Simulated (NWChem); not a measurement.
# One shape, several levels: H2S (SMILES S)

Wanted: a comparison of 3 runs (B3LYP/aug-cc-pVTZ, BLYP/aug-cc-pVTZ, SVWN5/aug-cc-pVTZ) of H2S. 

The calculation is run with NWChem 7.3.0.

**Experimental background.**

For the gas, Raman spectroscopy puts the symmetric stretch ν₁ at 2602 cm⁻¹ at room temperature, in a natural fluid inclusion that also holds CH₄, CO₂ and N₂ [3]. Infrared absorption of H₂S diluted in SF₆ has its characteristic peak at 2625 cm⁻¹ [2]. The first is assigned to ν₁ but lies roughly 10 cm⁻¹ below the value of the isolated molecule, as expected for a dense gas mixture. The second is a maximum within the rotational structure, not a band origin, and does not separate the symmetric from the antisymmetric stretch.

In ice at 10 K, H₂S formed from SO₂ and H atoms absorbs at 2559 cm⁻¹ [1]. A small band at 1860 cm⁻¹ in the deuterium experiment is assigned to the D–S stretch of solid D₂S [1]. Both belong to molecules with neighbours, which lower the stretching frequency, so the gas values suit a free-molecule calculation better. Harmonic S–H frequencies should be expected roughly 4% above the measured fundamentals.

Photofragment excitation of jet-cooled H₂S in argon gives a single rovibronic line, 0₀₀–1₁₀ (upper–lower), at 71877.7 cm⁻¹, and a feature dominated by 1₁₀–0₀₀ at 71916.5 cm⁻¹ [4]. The rotationless band origin lies between them. These lines test energy differences between specific levels, not a vertical excitation energy.

Sources

[1] "Chemical pathways of SO2 with hydrogen atoms on interstellar ice analogues" (2024, arXiv:2411.09129)
[2] "Electrochemical and Infrared Absorption Spectroscopy Detection of SF6 Decomposition Products" (2017, doi:10.3390/s17112627)
[3] "Phase transitions in natural C-O-H-N-S fluid inclusions - implications for gas mixtures and the behavior of solid H2S at low temperatures" (2021, doi:10.1038/s41467-021-27269-6)
[4] "Rotational and nuclear-spin level dependent photodissociation dynamics of H2S" (2021, doi:10.1038/s41467-021-24782-6)

The runs below aren't set against these values.

**1. The molecule**

The species is H2S (3 atoms), meant as a singlet with charge 0. SMILES: `S`. The coordinates come from a PBE0-D4/def2-TZVP relaxation.

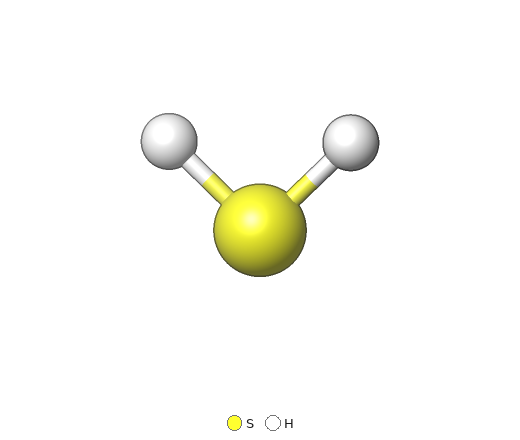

The structure, seen from a chosen angle (sulfur yellow, hydrogen white).

**2. Energy and gradient at B3LYP/aug-cc-pVTZ (run 1)**

Contents of m1.nw:

```
start m1
memory total 2200 mb

geometry noautosym nocenter noautoz
 S        0.495500      -0.280600       0.243900
 H        0.097900       0.997700       0.162400
 H       -0.593400      -0.717100      -0.406300
end

basis "ao basis" spherical bse
 * library aug-cc-pVTZ
end

dft
 xc b3lyp
 grid fine
 convergence energy 1e-08
 maxiter 100
 mulliken
end

task dft gradient
```

Started as:

```console
nwchem m1.nw > m1.out
```

Output:

```text
[...]
          Wavefunction type:  closed shell.
          No. of atoms     :     3
          No. of electrons :    18
[...]
          Charge           :     0
          Spin multiplicity:     1
[...]
          AO basis - number of functions:    96
[...]
              XC Information
              --------------
                         B3LYP Method XC Potential
                     Hartree-Fock (Exact) Exchange  0.200
                        Slater Exchange Functional  0.800 local
                    Becke 1988 Exchange Functional  0.720 non-local
              Lee-Yang-Parr Correlation Functional  0.810
                  VWN I RPA Correlation Functional  0.190 local
[...]
 d= 0,ls=0.0,diis     1   -399.4118616270 -4.12D+02  4.73D-03  2.83D-01     2.1
[...]
 d= 0,ls=0.0,diis     7   -399.4322485524 -1.98D-09  3.99D-08  1.12D-11    10.7
         Total DFT energy =     -399.432248552391
      One electron energy =     -576.662237519850
           Coulomb energy =      190.737089669610
    Exchange-Corr. energy =      -26.406181115373
 Nuclear repulsion energy =       12.899080413221
[...]
  wavefunction    = closed shell
                         DFT ENERGY GRADIENTS
    atom               coordinates                        gradient
                 x          y          z           x          y          z
   1 S       0.936359  -0.530257   0.460904   -0.001513   0.000890  -0.000741
   2 H       0.185004   1.885380   0.306892    0.000219  -0.001813  -0.000075
   3 H      -1.121363  -1.355123  -0.767796    0.001294   0.000924   0.000817
[...]
```

Wall time 18 s (1 thread of AMD EPYC 9R14 (Zen 4), shared host); peak memory 0.13 GiB.

**3. Energy and forces at BLYP/aug-cc-pVTZ (run 2)**

Contents of h2s.nw:

```
start h2s
title "H2S gradient"
memory 2200 mb

geometry units bohr noautosym nocenter noautoz
   S    0.93635929  -0.53025715   0.46090420
   H    0.18500419   1.88537975   0.30689152
   H   -1.12136348  -1.35512260  -0.76779572
end

basis "ao basis" spherical bse
   * library aug-cc-pVTZ
end

dft
   xc becke88 lyp
   grid fine
   convergence energy 1e-08
   iterations 100
   mulliken
   noprint "final vectors analysis"
end

task dft gradient
```

Started as:

```console
nwchem h2s.nw > h2s.out
```

Output:

```text
[...]
          Wavefunction type:  closed shell.
          No. of atoms     :     3
          No. of electrons :    18
[...]
          Charge           :     0
          Spin multiplicity:     1
[...]
          AO basis - number of functions:    96
[...]
              XC Information
              --------------
                    Becke 1988 Exchange Functional  1.000
              Lee-Yang-Parr Correlation Functional  1.000
[...]
 d= 0,ls=0.0,diis     1   -399.3805327951 -4.12D+02  5.95D-03  3.91D-01     2.0
[...]
 d= 0,ls=0.0,diis     7   -399.4044146059 -9.39D-09  8.81D-07  3.62D-09     9.8
         Total DFT energy =     -399.404414605877
      One electron energy =     -576.596706856944
           Coulomb energy =      190.661457074645
    Exchange-Corr. energy =      -26.368244350810
 Nuclear repulsion energy =       12.899079527232
[...]
      Total Density - Mulliken Population Analysis
     ---------------------------------------------
    Atom       Charge   Shell Charges
 -----------   ------   -------------------------------------------------------
    1 S   16    16.20   2.00  1.81  0.26  1.13  0.62  0.02  5.81  0.94  2.28  1.19  0.05  0.03  0.03  0.01  0.01 -0.00
    2 H    1     0.90   0.25  0.47  0.09  0.00  0.01  0.04  0.02  0.00  0.01
    3 H    1     0.90   0.25  0.47  0.09  0.00  0.01  0.04  0.02  0.00  0.01
[...]
  wavefunction    = closed shell
                         DFT ENERGY GRADIENTS
    atom               coordinates                        gradient
                 x          y          z           x          y          z
   1 S       0.936359  -0.530257   0.460904   -0.007184   0.004101  -0.003533
   2 H       0.185004   1.885380   0.306892    0.001917  -0.006240   0.000385
   3 H      -1.121363  -1.355123  -0.767796    0.005267   0.002139   0.003148
[...]
```

It took 17 s on 1 thread of AMD EPYC 9R14 (Zen 4), shared host; peak memory 0.13 GiB.

**4. Energy and forces at SVWN5/aug-cc-pVTZ (run 3)**

Contents of h2s.nw:

```
START h2s
memory stack 880 mb heap 220 mb global 1100 mb
charge 0
GEOMETRY units angstrom noautosym nocenter noautoz
S      0.495500    -0.280600     0.243900
H      0.097900     0.997700     0.162400
H     -0.593400    -0.717100    -0.406300
END
BASIS "ao basis" spherical bse
* library aug-cc-pVTZ
END
DFT
xc slater vwn_5
grid fine
convergence energy 1e-08
maxiter 100
mulliken
END
TASK dft gradient
```

Started as:

```console
nwchem h2s.nw > h2s.out
```

Output:

```text
[...]
          Wavefunction type:  closed shell.
          No. of atoms     :     3
          No. of electrons :    18
[...]
          Charge           :     0
          Spin multiplicity:     1
[...]
          AO basis - number of functions:    96
[...]
              XC Information
              --------------
                        Slater Exchange Functional  1.000 local
                      VWN V Correlation Functional  1.000 local
[...]
 d= 0,ls=0.0,diis     1   -397.9960355861 -4.11D+02  5.94D-03  6.06D-01     1.8
[...]
 d= 0,ls=0.0,diis     7   -398.0177711808 -9.52D-09  8.57D-07  2.52D-09     8.4
         Total DFT energy =     -398.017771180825
      One electron energy =     -576.544597566273
           Coulomb energy =      190.583593397459
    Exchange-Corr. energy =      -24.955847425232
 Nuclear repulsion energy =       12.899080413221
[...]
      Total Density - Mulliken Population Analysis
     ---------------------------------------------
    Atom       Charge   Shell Charges
 -----------   ------   -------------------------------------------------------
    1 S   16    16.28   2.00  1.79  0.28  1.13  0.68  0.02  5.79  0.96  2.28  1.24  0.04  0.03  0.03  0.01  0.01 -0.00
    2 H    1     0.86   0.23  0.48  0.07  0.00  0.01  0.04  0.02  0.00  0.01
    3 H    1     0.86   0.23  0.48  0.07  0.00  0.01  0.04  0.02  0.00  0.01
[...]
  wavefunction    = closed shell
                         DFT ENERGY GRADIENTS
    atom               coordinates                        gradient
                 x          y          z           x          y          z
   1 S       0.936359  -0.530257   0.460904   -0.008940   0.005096  -0.004397
   2 H       0.185004   1.885380   0.306892    0.002782  -0.006772   0.000806
   3 H      -1.121363  -1.355123  -0.767796    0.006158   0.001676   0.003591
[...]
```

Run time: 15 s. Hardware: 1 thread of AMD EPYC 9R14 (Zen 4), shared host; peak memory 0.12 GiB.

**5. All runs side by side**

| run | level | energy (Eh) | dipole moment (D) | HOMO energy (eV) | LUMO energy (eV) | wall time |
| --- | --- | --- | --- | --- | --- | --- |
| 1 | B3LYP/aug-cc-pVTZ | -399.432249 | 0.99 | -7.33 | -0.60 | 18 s |
| 2 | BLYP/aug-cc-pVTZ | -399.404415 | 0.95 | – | – | 17 s |
| 3 | SVWN5/aug-cc-pVTZ | -398.017771 | 1.04 | -6.40 | -0.91 | 15 s |

**6. Outcome**

| quantity | value |
| --- | --- |
| run 3: total energy | -398.01777 Eh |
| run 3: dipole moment | 1.04 D |
| run 3: HOMO energy | -6.40 eV |
| run 3: LUMO energy | -0.91 eV |
| run 3: HOMO–LUMO gap | 5.50 eV |
| run 3: largest force on an atom | 0.575 eV/Å |

In words: The dipole moment (its size) runs from 0.95 D (BLYP/aug-cc-pVTZ) to 1.04 D (SVWN5/aug-cc-pVTZ). Totals of different functionals can't be ranked against each other. All runs together took 50 s, the longest 18 s.
